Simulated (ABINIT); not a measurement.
# RbBr (Fm-3m): Bethe-Salpeter spectra with ABINIT, part 3 of 3

Wanted: excitons and ε₂ of RbBr (Fm-3m), with cost.

ABINIT 10.8.3; PBE and many-body steps on it, plane waves. Known limits of the many-body steps: not at the basis limit; no spin-orbit coupling; bindings not settled in the k mesh.

So far. Step 12 (Empty states on the mesh, 8×8×8 mesh, 22 bands): On this mesh the gap is 4.394 eV.

The database entry behind the starting cell differs from later determinations by our own check (about 0.5 % short), so it need not match the best structure at ambient conditions.

## (14) First band above the last

Level of this step: Bethe-Salpeter equation on PBE with a scissors shift, plane waves, norm-conserving pseudopotentials (ABINIT).

The input, run.abi:

```
acell 3*1.0 Angstrom
rprim 
  0.000000000000 3.427000000000 3.427000000000
  3.427000000000 0.000000000000 3.427000000000
  3.427000000000 3.427000000000 -0.000000000000
ntypat 2
znucl 37 35
natom 2
typat 1 2
xred 
  0.000000000000 0.000000000000 0.000000000000
  0.500000000000 0.500000000000 0.500000000000
pp_dirpath "pseudos"
pseudos "Rb.upf, Br.upf"
ecut 19
ngkpt 4 4 4
nshiftk 1
shiftk 0 0 0
kptopt 1
chksymbreak 0
istwfk *1
occopt 1
irdwfk 1
optdriver 99
bs_calctype 1
mbpt_sciss 2.503 eV
bs_loband 11
nband 10
bs_exchange_term 1
bs_coulomb_term 11
bs_coupling 0
bs_algorithm 1
bs_freq_mesh 0 10 0.1 eV
zcut 0.15 eV
ecuteps 4
ecutwfn 12
inclvkb 2
irdscr 1
indata_prefix "in"
outdata_prefix "out"
tmpdata_prefix "tmp"
```

The run is started by

```
OMP_NUM_THREADS=1 mpirun -n 4 abinit run.abi > log
```

Numbers of over 12 decimals in the logs are rounded to 6 here.

Output:

```text
.Version 10.8.3 of ABINIT. v10.8.2 released Aug 2026.

 Symmetries : space group Fm -3 m (#225); Bravais cF (face-center cubic)
================================================================================
 Values of the parameters that define the memory need of the present run
     intxc =       0    ionmov =       0      iscf =       7    lmnmax =       6
     lnmax =       6     mgfft =      30  mpssoang =       3    mqgrid =    3001
     natom =       2  nloc_mem =       1    nspden =       1   nspinor =       1
    nsppol =       1      nsym =      48    n1xccc =    2501    ntypat =       2
    occopt =       1   xclevel =       2
-    mband =          10        mffmem =           1         mkmem =           2
       mpw =        1090          nfft =       27000          nkpt =           8
================================================================================
  Rough estimation (10% accuracy) of disk space for files :
================================================================================

--------------------------------------------------------------------------------
------------- Echo of variables that govern the present computation ------------
--------------------------------------------------------------------------------
 -outvars: echo values of preprocessed input variables --------
            acell      1.8897261259E+00  1.8897261259E+00  1.8897261259E+00 Bohr

     bs_algorithm           1
     bs_freq_mesh      0.00000000E+00  3.67493222E-01  3.67493222E-03 Hartree
        bs_loband          11
      chksymbreak           0
             ecut      1.20000000E+01 Hartree
          ecuteps      4.00000000E+00 Hartree
          ecutwfn      1.20000000E+01 Hartree
-          fftalg         312
           irdscr           1
[...]
Together with 48 symmetry operations and time-reversal symmetry
 yields    64 points in the full Brillouin Zone.

 vcoul_init : cutoff-mode = AUXILIARY_FUNCTION
 q-points for optical limit:   1
     1)      0.000010    0.000020    0.000030
 setmesh: FFT mesh size selected  =    24x   24x   24
          total number of points  =        13824

 ==== Fundamental parameters for the solution of the Bethe-Salpeter equation: ====
 Algorithm: Direct diagonalization.
 Dimension of the v, W matrices,  npweps  = 181
 Cutoff for the wavefunctions,    npwwfn  = 1067
 Number of k-points in the IBZ,   nkibz   = 8
 Highest empty band included,     nband   = 10
 === Spin UP ===
 Number of resonant transitions          0
 Lowest occupied state                   11
 Highest occupied state                  8
 Lowest unoccupied state                 9
 Highest unoccupied state                10
 Minimum frequency [eV]           Emin    =   0.00
 Maximum frequency [eV]           Emax    =  10.00
 Frequency step [eV]              dE      =   0.10
 Lorentzian broadening [eV]       eta     =   0.15
 RPA L0 with KS energies and KS wavefunctions
 Scissors operator energy [eV] =          2.50
 Local fields effects (v term) included
 Excitonic effects (W term) included
 Full W_GG' included
 W is read from an external SCR file
 Resonant-only calculation (Hermitian case)

 Calculating epsilon_Macro(q-->0,w), along the following directions:
 q = (  1.190152  0.000000  0.000000) [r.l.u.]
 q = (  0.000000  1.190152  0.000000) [r.l.u.]
 q = (  0.000000  0.000000  1.190152) [r.l.u.]
 q = (  0.000000  1.030702  1.030702) [r.l.u.]
 q = (  1.030702  0.000000  1.030702) [r.l.u.]
 q = (  1.030702  1.030702  0.000000) [r.l.u.]
 Number of electrons calculated from density =   15.9965; Expected =   16.0000
 average of density, n =  0.029448
 r_s =    2.0089
 omega_plasma =   16.5533 [eV]

. Writing resonant excitonic Hamiltonian on file out_BSR; file size=   0.00 [Gb].

--- !ERROR
message: |
    Wrong number of transitions: my_hsize= 0

--- !ERROR
message: |
    Wrong number of transitions: my_hsize= 0

--- from the log ---
Wrong number of transitions: my_hsize= 0
```

Elapsed: 2.3 s, on 4 MPI ranks of Arm Neoverse V1, shared host; peak memory 0.08 GiB.

The run stopped with an error after 2.3 s.

The program's words: Wrong number of transitions: my_hsize= 0

The fault put into this input: a window without a filled band.

## (15) The runs together

Times are wall times on 4 MPI ranks of Arm Neoverse V1, shared host, good to a factor of about two.

| run | mesh | transitions | broadening (eV) | direct gap (eV) | lowest state (eV) | binding (eV) | mesh cell's term (eV) | tallest peak (eV) | height | time |
| --- | --- | --- | --- | --- | --- | --- | --- | --- | --- | --- |
| excitons | 4×4×4 | 1152 | 0.15 | 6.867 | 5.781 | 1.086 | 1.001 | 6.80 | 4.72 | 48 s |
| triplet (no exchange term) | 4×4×4 | 768 | 0.15 | 6.867 | 5.737 | 1.130 | 1.001 | - | - | 22 s |
| beyond Tamm-Dancoff | 4×4×4 | 768 | 0.15 | 6.867 | 5.780 | 1.087 | 1.001 | 6.80 | 4.56 | 56 s |
| model screening | 4×4×4 | 1152 | 0.15 | 6.867 | - | - | 0.929 | 7.00 | 4.73 | 44 s |
| denser, shifted k mesh (6×6×6) | 6×6×6 | 3888 | 0.15 | 6.921 | - | - | 0.620 | 7.40 | 4.57 | 7.2 min |
| denser, shifted k mesh (8×8×8) | 8×8×8 | 6144 | 0.15 | 6.897 | - | - | 0.465 | 7.40 | 4.25 | 18 min |

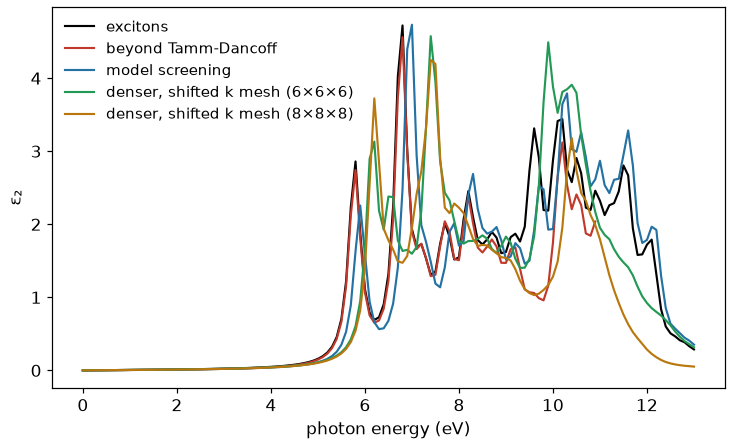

The spectra of the runs.

## (16) Summary of results

| Property | Result |
| --- | --- |
| excitons | lowest state 5.781 eV (not settled in the k mesh) |
| triplet (no exchange term) | lowest state 5.737 eV (not settled in the k mesh) |
| beyond Tamm-Dancoff | lowest state 5.780 eV (not settled in the k mesh) |
| model screening | tallest peak 7.0 eV |
| denser, shifted k mesh (6×6×6) | tallest peak 7.4 eV |
| denser, shifted k mesh (8×8×8) | tallest peak 7.4 eV |

In words: On the 4×4×4 mesh the lowest exciton lies at 5.781 eV, 1.086 eV below the direct gap; one cell of the mesh carries a screened Coulomb term of 1.00 eV, so this binding is not shown settled. Triplet (no exchange term), against «excitons (4×4×4)»: the lowest state moves by −0.044 eV (keys changed: nband, bs_exchange_term and bs_freq_mesh). Triplets are dark. Beyond Tamm-Dancoff, against «excitons (4×4×4)»: the lowest state stays within 0.01 eV (keys changed: nband, bs_coupling and bs_freq_mesh). Model screening, against «excitons (4×4×4)»: the tallest peak goes from 6.80 eV to 7.00 eV (keys changed: bs_coulomb_term, bs_algorithm, irdscr, mdf_epsinf, irdden, bs_haydock_niter and bs_haydock_tol). Denser, shifted k mesh (6×6×6), against «model screening (4×4×4)»: the tallest peak goes from 7.00 eV to 7.40 eV (keys changed: ngkpt, shiftk, kptopt and ecuteps). Denser, shifted k mesh (8×8×8), against «denser, shifted k mesh (6×6×6)»: the tallest peak stays (keys changed: ngkpt, nband and the band window). For «beyond Tamm-Dancoff» the program prints the energy to 0.01 eV alone, so further digits and smaller shifts mean nothing. A rigid shift treats all transitions alike. In the G0W0 table the openings from the upper filled bands to the empty bands at the same k run from +2.50 to +2.96 eV (median +2.96), where the shift is +2.50 eV, so peaks stand off by such differences. Lines within a few meV of each other can be one level split by numerical noise, or distinct levels. Screening is static and electronic alone, and only transitions inside the band window count. The many-body steps are scalar-relativistic: spin-orbit coupling is not in them.

[Paths, hosts, dates, memory and timing lines, banners, echoed tables and standing remarks are left out of the program output.]

[Logs are printed without paths, hosts, clocks, repeated set-up lines and the standing remarks that a program may print on its own settings, such as how far it seeks lower states.]

[Runs of the session that timed out or met a known fault of the program may be left out.]

[Hosts, paths, dates, database ids (printed as entryN), source tags and the programs' standing remarks are cut or masked in the printed files.]

[G0W0 gaps are taken among the corrected bands and points alone; a level outside them can change the order at an edge.]

[Where the unnamed code stands beside ABINIT at settings called matched, ABINIT's density can come from a denser mesh and the files from another edition; pairs whose starting gaps differed by over 0.03 eV were left out, so agreement reads better than it is.]
